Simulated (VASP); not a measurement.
# Tl: molecular dynamics

What do the atoms of Tl do when heated? The start is a computed cell from the Materials Project.

Calculated with VASP 6.6.1; LDA; plane waves and PAW (Tl).

### 1. Set-up

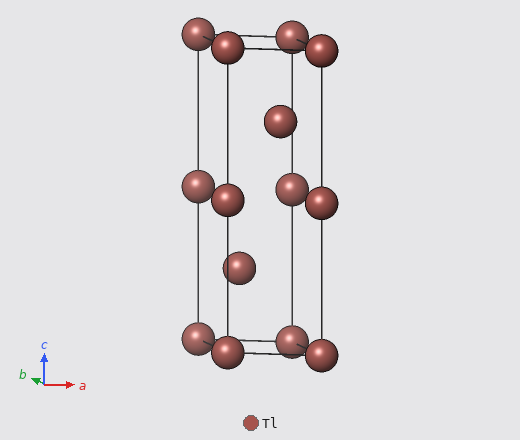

Start, viewed slightly off an axis; thallium brown. Some periodic images of atoms are drawn too.

### 2. Relax the host

First cell and atoms are relaxed at a raised cutoff, so that later runs start from this functional's own cell.

File INCAR:

```
SYSTEM = Tl
PREC = Accurate
ENCUT = 350
EDIFF = 1E-06
NELM = 120
ISMEAR = 1
SIGMA = 0.15
LREAL = .FALSE.
ALGO = Normal
GGA = CA
NBANDS = 12
LORBIT = 11
LWAVE = .FALSE.
LCHARG = .FALSE.
KPAR = 4
LASPH = .TRUE.
IBRION = 2
NSW = 40
ISIF = 3
EDIFFG = -0.02
POTIM = 0.4
```

File POSCAR:

```
Tl
1.0
    3.5086375776      0.0000000000      0.0000000000
   -1.7543187888      3.0385692748      0.0000000000
    0.0000000000      0.0000000000     11.2656046300
Tl
4
Direct
    0.6666666667      0.3333333333      0.7500000000
    0.0000000000      0.0000000000      0.5000000000
    0.3333333333      0.6666666667      0.2500000000
    0.0000000000      0.0000000000      0.0000000000
```

File KPOINTS:

```
Automatic mesh
0
Gamma
8 8 2
0 0 0
```

PAW data sets: Tl (LDA family, release 64).

Started as:

```
$ mpirun -np 4 vasp_std
```

Output:

```text
[banner, memory and clock lines left out]
running    4 mpi-ranks, on    1 nodes
 distrk:  each k-point on    1 cores,    4 groups
 distr:  one band on    1 cores,    1 groups

 POSCAR found type information on POSCAR Tl
 POSCAR found :  1 types and       4 ions
 LDA part: xc-table for (Slater(with rela. corr.)+CA(PZ))
 , standard interpolation
 POSCAR, INCAR and KPOINTS ok, starting setup
 FFT: planning ... GRIDC
 FFT: planning ... GRID_SOFT
 FFT: planning ... GRID
 WAVECAR not read
 entering main loop
       N       E                     dE             d eps       ncg     rms          rms(c)
DAV:   1     0.422424213928E+02    0.42242E+02   -0.24617E+03   480   0.514E+02
DAV:   2    -0.738034036826E+01   -0.49623E+02   -0.47847E+02   624   0.104E+02
DAV:   3    -0.114747471409E+02   -0.40944E+01   -0.39153E+01   612   0.311E+01
DAV:   4    -0.115669451366E+02   -0.92198E-01   -0.91334E-01   624   0.518E+00
DAV:   5    -0.115689791086E+02   -0.20340E-02   -0.20335E-02   652   0.769E-01    0.105E+00
DAV:   6    -0.115282235374E+02    0.40756E-01   -0.83330E-03   596   0.408E-01    0.633E-01
DAV:   7    -0.115030325153E+02    0.25191E-01   -0.18120E-02   572   0.580E-01    0.413E-02
DAV:   8    -0.115031880673E+02   -0.15555E-03   -0.92352E-04   588   0.174E-01    0.180E-02
DAV:   9    -0.115032068684E+02   -0.18801E-04   -0.12775E-04   588   0.530E-02    0.106E-02
DAV:  10    -0.115032075722E+02   -0.70381E-06   -0.66225E-06   664   0.129E-02
   1 F= -.11503208E+02 E0= -.11503587E+02  d E =-.115032E+02
 curvature:   0.00 expect dE= 0.000E+00 dE for cont linesearch  0.000E+00
 trial: gam= 0.00000 g(F)=  0.432E-49 g(S)=  0.171E+00 ort = 0.000E+00 (trialstep = 0.100E+01)
 search vector abs. value=  0.171E+00
 bond charge predicted
       N       E                     dE             d eps       ncg     rms          rms(c)
DAV:   1    -0.116554980172E+02   -0.15229E+00   -0.16563E+00   492   0.582E+00    0.674E-01
DAV:   2    -0.116338366178E+02    0.21661E-01   -0.36579E-02   532   0.112E+00    0.400E-01
DAV:   3    -0.116193438543E+02    0.14493E-01   -0.18938E-02   516   0.584E-01    0.274E-02
DAV:   4    -0.116194687307E+02   -0.12488E-03   -0.40845E-04   608   0.121E-01    0.251E-02
DAV:   5    -0.116195561186E+02   -0.87388E-04   -0.34113E-05   572   0.287E-02    0.360E-03
DAV:   6    -0.116195576236E+02   -0.15050E-05   -0.14075E-06   412   0.672E-03    0.166E-03
DAV:   7    -0.116195578207E+02   -0.19709E-06   -0.28441E-07   288   0.298E-03
   2 F= -.11619558E+02 E0= -.11619199E+02  d E =-.116350E+00
[... from here on, the cycles between the ionic steps are left out ...]
   3 F= -.11631419E+02 E0= -.11630616E+02  d E =-.128212E+00
   4 F= -.11631522E+02 E0= -.11630710E+02  d E =-.128314E+00
   5 F= -.11644214E+02 E0= -.11645342E+02  d E =-.126926E-01
   6 F= -.11680858E+02 E0= -.11681906E+02  d E =-.493363E-01
   7 F= -.11685707E+02 E0= -.11687153E+02  d E =-.541852E-01
   8 F= -.11696921E+02 E0= -.11697164E+02  d E =-.653997E-01
   9 F= -.11697501E+02 E0= -.11697609E+02  d E =-.659791E-01
  10 F= -.11697333E+02 E0= -.11697434E+02  d E =0.167272E-03
 trial-energy change:    0.000167  1 .order    0.000149   -0.002588    0.002885
 step:   1.1640(harm=  1.1766)  dis= 0.00000  next Energy=   -11.698104 (dE=-0.603E-03)
 bond charge predicted
       N       E                     dE             d eps       ncg     rms          rms(c)
DAV:   1    -0.116984848905E+02   -0.11516E-02   -0.15955E-02   488   0.554E-01    0.682E-02
DAV:   2    -0.116982526059E+02    0.23228E-03   -0.34438E-04   544   0.109E-01    0.402E-02
DAV:   3    -0.116981019198E+02    0.15069E-03   -0.19243E-04   488   0.584E-02    0.290E-03
DAV:   4    -0.116981031249E+02   -0.12052E-05   -0.42545E-06   560   0.122E-02    0.261E-03
DAV:   5    -0.116981040268E+02   -0.90187E-06   -0.30256E-07   240   0.285E-03
  11 F= -.11698104E+02 E0= -.11698209E+02  d E =-.603354E-03
 curvature:  -0.59 expect dE=-0.293E-06 dE for cont linesearch -0.132E-07
 trial: gam= 0.00727 g(F)=  0.570E-49 g(S)=  0.492E-06 ort =-0.482E-05 (trialstep = 0.222E+01)
 search vector abs. value=  0.478E-06
 reached required accuracy - stopping structural energy minimisation
```

It took 42 s on 4 MPI ranks of AMD EPYC 7R43, shared host; peak memory 0.6 GiB; 2.7 min of CPU time.

The logs omit lines about the potential files and the build; timing stands in the text.

From OUTCAR (step 2):

```text
ion  position               nearest neighbor table
   1  0.667  0.333  0.750-   2 3.47   4 3.47   2 3.47   4 3.47   2 3.47   4 3.47
   2  0.000  0.000  0.500-   1 3.47   3 3.47   3 3.47   1 3.47   1 3.47   3 3.47
   3  0.333  0.667  0.250-   2 3.47   4 3.47   2 3.47   4 3.47   2 3.47   4 3.47
   4  0.000  0.000  0.000-   1 3.47   3 3.47   3 3.47   1 3.47   1 3.47   3 3.47

  LATTYP: Found a hexagonal cell.
 ALAT       =     3.5086375776
 C/A-ratio  =     3.2108202631

 Subroutine GETGRP returns: Found 24 space group operations
 (whereof 12 operations were pure point group operations)

The static configuration has the point symmetry D_3d.
 The point group associated with its full space group is D_6h.

 Found     20 irreducible k-points:

   k-points           NKPTS =     20   k-points in BZ     NKDIM =     20   number of bands    NBANDS=     12

   dimension x,y,z NGX =    24 NGY =   24 NGZ =   70
   dimension x,y,z NGXF=    48 NGYF=   48 NGZF=  140

   ENCUT  =  350.0 eV  25.72 Ry    5.07 a.u.   5.35  5.35 17.18*2*pi/ulx,y,z

   NELECT =      12.0000    total number of electrons

 k-points in reciprocal lattice and weights: Automatic mesh
   0.00000000  0.00000000  0.00000000       0.008
   0.12500000 -0.00000000  0.00000000       0.047
   0.25000000 -0.00000000  0.00000000       0.047
   0.37500000  0.00000000  0.00000000       0.047
   0.50000000 -0.00000000  0.00000000       0.023
   0.12500000  0.12500000  0.00000000       0.047
   0.25000000  0.12500000  0.00000000       0.094
   0.37500000  0.12500000  0.00000000       0.094
   0.25000000  0.25000000  0.00000000       0.047
[...]
0.25000000  0.25000000  0.50000000       0.047
   0.37500000  0.25000000  0.50000000       0.047

 average (electrostatic) potential at core
       1 -41.0147       2 -41.0870       3 -41.0147       4 -41.0870

 E-fermi :   4.6649

 k-point     1 :       0.0000    0.0000    0.0000
  band No.  band energies     occupation
      1      -5.5623      2.00000
      2      -4.3824      2.00000
      3      -4.3294      2.00000
      4      -1.6855      2.00000
      5       1.4051      2.00000
      6       6.6267     -0.00000
      7       6.6466     -0.00000
      8      13.1067      0.00000
      9      14.4312      0.00000
     10      14.6169      0.00000
    ...

 k-point     2 :       0.1250   -0.0000    0.0000
  band No.  band energies     occupation
      1      -5.2309      2.00000
      2      -4.0514      2.00000
      3      -3.9978      2.00000
      4      -1.4076      2.00000
      5       1.8189      2.00000
      6       6.9126     -0.00000
      7       6.9330     -0.00000
      8      11.3411      0.00000
      9      12.2782      0.00000
     10      12.3264      0.00000
    ...

 k-point     3 :       0.2500   -0.0000    0.0000
  band No.  band energies     occupation
      1      -4.2210      2.00000
      2      -3.0475      2.00000
      3      -2.9931      2.00000
      4      -0.5567      2.00000
      5       2.9927      2.00000
      6       7.1973     -0.00000
      7       7.4450     -0.00000
      8       7.6873      0.00000
      9       8.8512      0.00000
     10       8.9590      0.00000
    ...

  Total       -0.0039702     -0.0039702      0.0044149      0.0000000      0.0000000     -0.0000000
  in kB       -0.0579554     -0.0579554      0.0644461      0.0000000      0.0000000     -0.0000000
  external PRESSURE =      -0.0171549 kB  Pullay stress =       0.0000000 kB

  energy-cutoff  :      350.00
  volume of cell :      109.76
      direct lattice vectors                 reciprocal lattice vectors
     3.278255559 -0.000000000  0.000000000     0.305040282  0.176115089 -0.000000000
    -1.639127780  2.839052594 -0.000000000     0.000000000  0.352230178 -0.000000000
     0.000000000  0.000000000 11.792747379    -0.000000000  0.000000000  0.084797882

 POSITION                                       TOTAL-FORCE (eV/Angst)
 -----------------------------------------------------------------------------------
      1.63913      0.94635      8.84456        -0.000000      0.000000      0.000000
      0.00000      0.00000      5.89637         0.000000     -0.000000     -0.000000
     -0.00000      1.89270      2.94819         0.000000     -0.000000     -0.000000
      0.00000      0.00000      0.00000         0.000000     -0.000000     -0.000000
 -----------------------------------------------------------------------------------
    total drift:                               -0.000000      0.000000      0.000000

  FREE ENERGIE OF THE ION-ELECTRON SYSTEM (eV)
  ---------------------------------------------------
  free  energy   TOTEN  =       -11.6981040268 eV

  energy  without entropy=      -11.6984191204  energy(sigma->0) =      -11.69820906

 reached required accuracy - stopping structural energy minimisation

 total charge
# of ion       s       p       d       tot
------------------------------------------
    1        1.634   0.983   0.080   2.697
    2        1.639   0.964   0.083   2.686
    3        1.634   0.983   0.080   2.697
    4        1.639   0.964   0.083   2.686
--------------------------------------------------
tot          6.546   3.894   0.325  10.765

[... 3 further parts left out ...]
```

The k-mesh is coarse for a metal. After so large a change of volume the plane waves of the start cell no longer fit, so the final stress carries a basis-set error. The data set Tl keeps the semicore shell frozen, which is cheaper and a little less accurate. The run keeps the 24 symmetry operations of its start, so it cannot find a distortion of lower symmetry.

Step by step:

```csv
step,energy less that of the first step (eV),largest force (eV/Å),pressure (GPa),volume (Å³)
1,0.0000,0.0000,-3.13,120.11
2,-0.1163,0.0000,-0.98,112.12
3,-0.1282,0.0000,0.10,109.18
4,-0.1283,0.0000,0.22,108.89
5,-0.1410,0.0000,0.17,108.95
6,-0.1776,0.0000,0.16,109.06
7,-0.1825,0.0000,0.56,108.97
8,-0.1937,0.0000,0.24,109.07
9,-0.1943,0.0000,0.28,109.06
10,-0.1941,0.0000,-0.31,110.56
11,-0.1949,0.0000,0.00,109.76
```

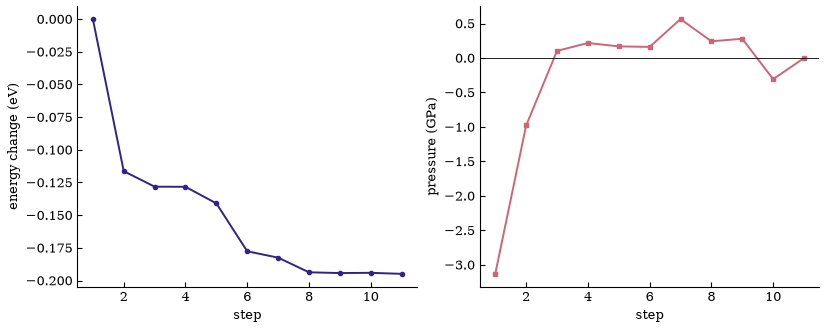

Energy and pressure along the relaxation.

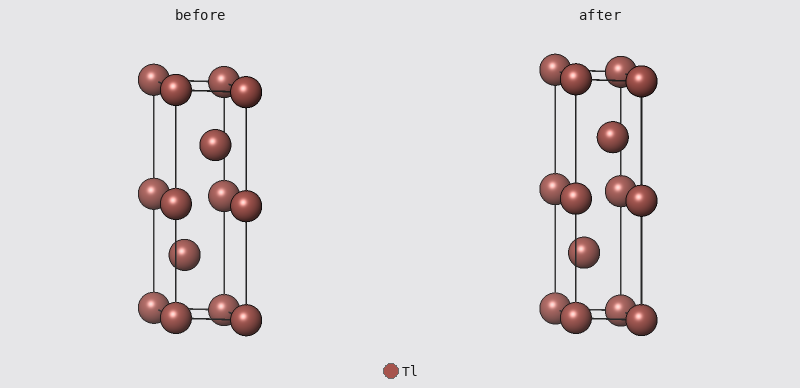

Before and after, at one scale.

```csv
"conventional cell, symmetrised",before,after,change
a (Å),3.509,3.278,-6.6 %
b (Å),3.509,3.278,-6.6 %
c (Å),11.266,11.793,+4.7 %
volume (Å³/atom),30.03,27.44,-8.6 %
```

Final coordinates:

```xyz
4
Lattice="3.2783 0.0000 0.0000 -1.6391 2.8391 0.0000 0.0000 0.0000 11.7927" Properties=species:S:1:pos:R:3 pbc="T T T"
Tl    1.6391    0.9464    8.8446
Tl    0.0000    0.0000    5.8964
Tl    0.0000    1.8927    2.9482
Tl    0.0000    0.0000    0.0000
```

This step gave:

* electronic cycles: 65
* electrons: 12
* free energy (TOTEN): -11.70 eV
* energy at zero smearing: -11.70 eV
* Fermi energy: 4.665 eV
* metallic: yes

The run ended after 11 ionic steps, 0.195 eV below its first step, once forces and stress met EDIFFG = -0.02.

### 3. Relax the host again, on a new basis

The volume changed by more than 5 %, so the plane waves of the start no longer fit; a second relaxation removes that error.

INCAR: that of step 2 with these lines changed.

```diff
@@ -17,3 +17,3 @@
 IBRION = 2
-NSW = 40
+NSW = 30
 ISIF = 3
```

File POSCAR:

```
Tl
1.0
    3.2782555593      0.0000000000      0.0000000000
   -1.6391277796      2.8390525943      0.0000000000
    0.0000000000      0.0000000000     11.7927473791
Tl
4
Direct
    0.6666666667      0.3333333333      0.7500000000
    0.0000000000      0.0000000000      0.5000000000
    0.3333333333      0.6666666667      0.2500000000
    0.0000000000      0.0000000000      0.0000000000
```

KPOINTS is that of step 2.

Started as:

```
$ mpirun -np 4 vasp_std
```

Output:

```text
[... set-up lines as in an earlier step ...]
 entering main loop
       N       E                     dE             d eps       ncg     rms          rms(c)
DAV:   1     0.446365907848E+02    0.44637E+02   -0.25167E+03   480   0.518E+02
DAV:   2    -0.760082610436E+01   -0.52237E+02   -0.50661E+02   628   0.109E+02
DAV:   3    -0.116989099139E+02   -0.40981E+01   -0.39480E+01   584   0.313E+01
DAV:   4    -0.117902944957E+02   -0.91385E-01   -0.91147E-01   592   0.523E+00
DAV:   5    -0.117921883790E+02   -0.18939E-02   -0.18937E-02   656   0.778E-01    0.124E+00
DAV:   6    -0.117332505342E+02    0.58938E-01   -0.90131E-03   628   0.446E-01    0.743E-01
DAV:   7    -0.116979274555E+02    0.35323E-01   -0.17912E-02   588   0.611E-01    0.450E-02
DAV:   8    -0.116980329911E+02   -0.10554E-03   -0.89836E-04   664   0.174E-01    0.229E-02
DAV:   9    -0.116980705052E+02   -0.37514E-04   -0.17136E-04   616   0.585E-02    0.606E-03
DAV:  10    -0.116980673002E+02    0.32050E-05   -0.12845E-05   680   0.176E-02    0.292E-03
DAV:  11    -0.116980670391E+02    0.26108E-06   -0.11479E-06   380   0.588E-03
   1 F= -.11698067E+02 E0= -.11698172E+02  d E =-.116981E+02
 curvature:   0.00 expect dE= 0.000E+00 dE for cont linesearch  0.000E+00
 trial: gam= 0.00000 g(F)=  0.198E-51 g(S)=  0.506E-06 ort = 0.000E+00 (trialstep = 0.100E+01)
 search vector abs. value=  0.507E-06
 reached required accuracy - stopping structural energy minimisation
```

The job ended after 5 s (4 MPI ranks; peak memory 0.47 GiB; 17 s of CPU time).

From OUTCAR (step 3):

```text
  LATTYP: Found a hexagonal cell.
 ALAT       =     3.2782555593
 C/A-ratio  =     3.5972629851

 Found     20 irreducible k-points:

   dimension x,y,z NGX =    20 NGY =   20 NGZ =   72
   dimension x,y,z NGXF=    40 NGYF=   40 NGZF=  144

   ENCUT  =  350.0 eV  25.72 Ry    5.07 a.u.   5.00  5.00 17.99*2*pi/ulx,y,z

   NELECT =      12.0000    total number of electrons

 E-fermi :   4.6649

 k-point     1 :       0.0000    0.0000    0.0000
  band No.  band energies     occupation
      1      -5.5624      2.00000
      2      -4.3825      2.00000
      3      -4.3295      2.00000
      4      -1.6856      2.00000
      5       1.4051      2.00000
      6       6.6267     -0.00000
      7       6.6466     -0.00000
      8      13.1066      0.00000
      9      14.4311      0.00000
     10      14.4311      0.00000
    ...

 k-point     2 :       0.1250   -0.0000    0.0000
  band No.  band energies     occupation
      1      -5.2310      2.00000
      2      -4.0514      2.00000
      3      -3.9979      2.00000
      4      -1.4078      2.00000
      5       1.8189      2.00000
      6       6.9125     -0.00000
      7       6.9329     -0.00000
      8      11.3410      0.00000
      9      12.2782      0.00000
     10      12.3263      0.00000
    ...

  Total       -0.0018691     -0.0018691      0.0067458     -0.0000000      0.0000000      0.0000000
  in kB       -0.0272849     -0.0272849      0.0984715     -0.0000000      0.0000000      0.0000000
  external PRESSURE =       0.0146339 kB  Pullay stress =       0.0000000 kB

  energy-cutoff  :      350.00
  volume of cell :      109.76
      direct lattice vectors                 reciprocal lattice vectors
     3.278255559  0.000000000  0.000000000     0.305040282  0.176115089  0.000000000
    -1.639127780  2.839052594  0.000000000     0.000000000  0.352230178  0.000000000
     0.000000000  0.000000000 11.792747379     0.000000000  0.000000000  0.084797882

 POSITION                                       TOTAL-FORCE (eV/Angst)
 -----------------------------------------------------------------------------------
      1.63913      0.94635      8.84456         0.000000      0.000000      0.000000
      0.00000      0.00000      5.89637        -0.000000      0.000000      0.000000
     -0.00000      1.89270      2.94819         0.000000      0.000000     -0.000000
      0.00000      0.00000      0.00000        -0.000000      0.000000      0.000000
 -----------------------------------------------------------------------------------
    total drift:                                0.000000      0.000000     -0.000000

  FREE ENERGIE OF THE ION-ELECTRON SYSTEM (eV)
  ---------------------------------------------------
  free  energy   TOTEN  =       -11.6980670391 eV

  energy  without entropy=      -11.6983815475  energy(sigma->0) =      -11.69817188

[... 5 parts as in an earlier step ...]

[... 7 further parts left out ...]
```

CONTCAR:

```
Tl
   1.00000000000000
     3.2782555592999998    0.0000000000000000    0.0000000000000000
    -1.6391277795999999    2.8390525943000000    0.0000000000000000
     0.0000000000000000    0.0000000000000000   11.7927473790999997
  Tl
     4
Direct
     0.6666666667000030    0.3333333332999970    0.7500000000000000
     0.0000000000000000    0.0000000000000000    0.5000000000000000
     0.3333333332999970    0.6666666667000030    0.2500000000000000
     0.0000000000000000    0.0000000000000000    0.0000000000000000
```

Little changed from the start: no atom moved by 0.005 Å and no cell edge by 0.1 %.

This step gave:

```
electronic cycles : 11
```

The start already met the threshold, so nothing moved.

(Continued in part 2 of 3.)

[Lines on the potential files, build, host, timing and source positions are cut from VASP's logs without a mark.]

[Logs are printed without paths, hosts, clocks, repeated set-up lines and the standing remarks that a program may print on its own settings, such as how far it seeks lower states.]

[Hosts, paths, dates, database ids (printed as entryN), source tags and the programs' standing remarks are cut or masked in the printed files.]

[Runs that stopped without an error message from VASP are left out.]
